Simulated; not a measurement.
# Dopants and impurities in MgO

Foreign atoms in MgO (Fm3̄m): Se on an O site (Se_O); Sb on an O site (Sb_O); N on an O site (N_O); Te on an O site (Te_O); I on an O site (I_O); Cl on an O site (Cl_O). All were run with r²SCAN. Each line is the lowest formation energy of one defect, its slope the charge, its dots the transition levels. Chemical potentials are those of the pure elements.

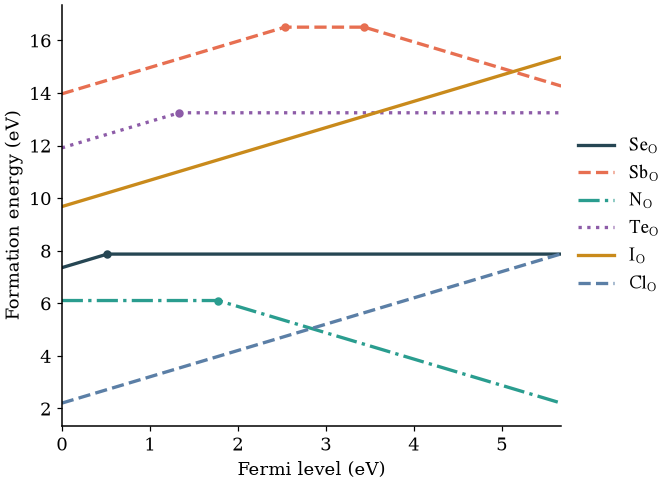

I_O and Cl_O are donors for every position of the Fermi level in the gap. N_O is an acceptor with its level in the gap, 1.78 eV above the valence edge. Te_O and Se_O are donors with their level in the gap; Te_O has the shallowest, 4.34 eV below the conduction edge. Sb_O can act either way, depending on the Fermi level.

| defect | charge states | transition levels above the valence edge (eV) |
| --- | --- | --- |
| Se_O | +1 to 0 | +1/0 at 0.52 |
| Sb_O | +1 to −1 | +1/0 at 2.54 and 0/−1 at 3.44 |
| N_O | 0 to −1 | 0/−1 at 1.78 |
| Te_O | +1 to 0 | +1/0 at 1.34 |
| I_O | +1 to 0 | none, +1 throughout |
| Cl_O | +1 to 0 | none, +1 throughout |

Charged states carry finite-size corrections of up to 0.98 eV. The gap is 5.68 eV in r²SCAN, as a rule still less than the measured one. Compounds of the foreign elements can set lower chemical potentials, which raises each defect's energy by an amount of its own and leaves its levels alone; so compare slopes and levels rather than heights.

Unless a measurement is named, the values are calculated.

Measured cost of this study's runs, whether or not they are used above, on shared hosts:

| run | level | formula | atoms | charge | k-mesh | cutoff | hardware | runs | wall time |
| --- | --- | --- | --- | --- | --- | --- | --- | --- | --- |
| relaxation of atoms | r2SCAN, spin-polarised | various | 54 | -1 to +1 | 1×1×1 | 500 eV | 4 threads of Arm Neoverse V1 | 8 | 2.8 to 7.2 min each |
| relaxation of atoms | r2SCAN | various | 54 | -1 to +1 | 1×1×1 | 500 eV | 4 threads of Arm Neoverse V1 | 7 | 52 s to 4.9 min each |
| SCF and bands | r2SCAN | MgO | 2 | 0 | 3×3×3 to 6×6×6 | 500 eV | 4 threads of Arm Neoverse V1 | 10 | 0.86 to 1.1 s each |
| SCF and fields at the nuclei, from a saved state | r2SCAN, spin-polarised | various | 54 | -1 to +1 | 2×2×2 | 500 eV | 4 threads of Arm Neoverse V1 | 8 | 2.5 to 3.7 min each |
| SCF, from a saved state | r2SCAN | various | 54 | -1 to +1 | 2×2×2 | 500 eV | 4 threads of Arm Neoverse V1 | 11 | 54 to 80 s each |
| place-levels (post-processing) | r2SCAN | various | 54 | 0 | – | – | 4 threads of Arm Neoverse V1 | 5 | 0.24 to 0.47 s each |
| SCF, from a saved state | r2SCAN, spin-polarised | Mg27SbO26; Mg27NO26; Mg27IO26 | 54 | 0 | 2×2×2 | 500 eV | 4 threads of Arm Neoverse V1 | 6 | 2.2 to 25 min each |
| cell relaxation | r2SCAN | MgO | 2 | 0 | 11×11×11 | 500 eV | 4 threads of Arm Neoverse V1 | 1 | 2.5 s |
| SCF | r2SCAN | MgO | 2 to 54 | 0 | 1×1×1 to 11×11×11 | 500 eV | 4 threads of Arm Neoverse V1 | 2 | 0.6 to 5.7 s each |
| relaxation of atoms | r2SCAN | Mg27ClO26 | 54 | -1 to +1 | 1×1×1 | 500 eV | 4 threads of Arm Neoverse V2 | 2 | 56 to 59 s each |
| relaxation of atoms | r2SCAN, spin-polarised | Mg27ClO26 | 54 | 0 | 1×1×1 | 500 eV | 4 threads of Arm Neoverse V2 | 1 | 2.6 min |
| SCF and bands | r2SCAN | MgO | 2 | 0 | 3×3×3 to 6×6×6 | 500 eV | 4 threads of Arm Neoverse V2 | 2 | 0.78 to 0.83 s each |
| SCF, from a saved state | r2SCAN | Mg27ClO26 | 54 | -1 to +1 | 2×2×2 | 500 eV | 4 threads of Arm Neoverse V2 | 2 | 52 to 60 s each |
| SCF, from a saved state | r2SCAN, spin-polarised | Mg27ClO26 | 54 | 0 | 2×2×2 | 500 eV | 4 threads of Arm Neoverse V2 | 2 | 2.1 to 2.4 min each |
| SCF and fields at the nuclei, from a saved state | r2SCAN, spin-polarised | Mg27ClO26 | 54 | 0 | 2×2×2 | 500 eV | 4 threads of Arm Neoverse V2 | 1 | 2.4 min |
| place-levels (post-processing) | r2SCAN | Mg27ClO26 | 54 | 0 | – | – | 4 threads of Arm Neoverse V2 | 1 | 0.24 s |

Each time is that of one step. Some steps read the files of earlier runs, which need not all be listed here.
